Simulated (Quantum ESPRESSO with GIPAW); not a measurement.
# ¹³C powder pattern of CHO₂·H₂O at rest

CHO₂·H₂O, monoclinic, space group P2₁/c (No. 14). Shieldings were computed by the GIPAW method with PBEsol in Quantum ESPRESSO, after atoms and cell had been relaxed with PBEsol-D3(BJ). The plot shows what the C site would give in a powder that doesn't spin, from the shielding tensor alone; couplings to other nuclei are left out, and 2.0 ppm of broadening is added. No reference line is used, so all values count from the isotropic shift.

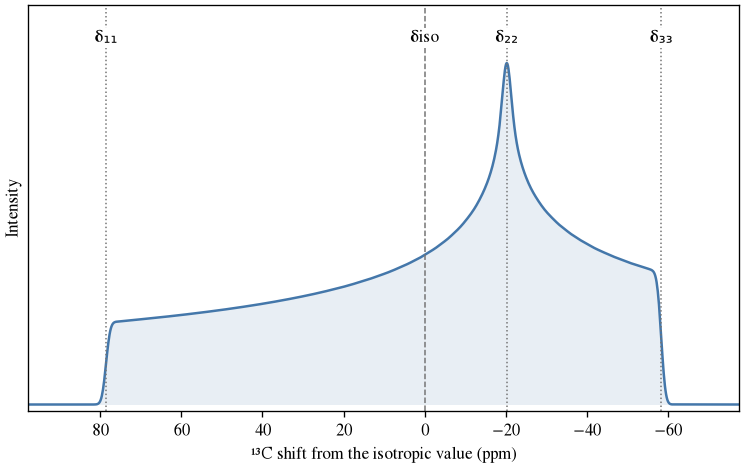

**At which shifts do the tensor's principal values lie?** 78.6, −20.2 and −58.3 ppm: the two ends and the peak between them.

**Where would the line stand under fast magic-angle spinning?** At zero, their mean.

**How large is the span?** 136.9 ppm.

Each C atom has two O and one C at 1.26 to 1.54 Å. The most shielded direction (δ₃₃) stands at right angles to the plane of the three O and C neighbours.

Wall times in the study that this comes from, which may hold more runs than are used here (PBEsol, H3CO3, 28 atoms, k-mesh 4×6×2, cutoff 55 Ry), all on 4 MPI ranks of Arm Neoverse V1, shared host:

| program | run | wall time |
| --- | --- | --- |
| Quantum ESPRESSO's pw.x | SCF | 3.7 min |
| Quantum ESPRESSO's gipaw.x | NMR shieldings | 33 min |

Each time is that of one step. Some steps read the files of earlier runs, which need not all be listed here.

[This study's Quantum ESPRESSO runs used a patched development version (8.0dev).]
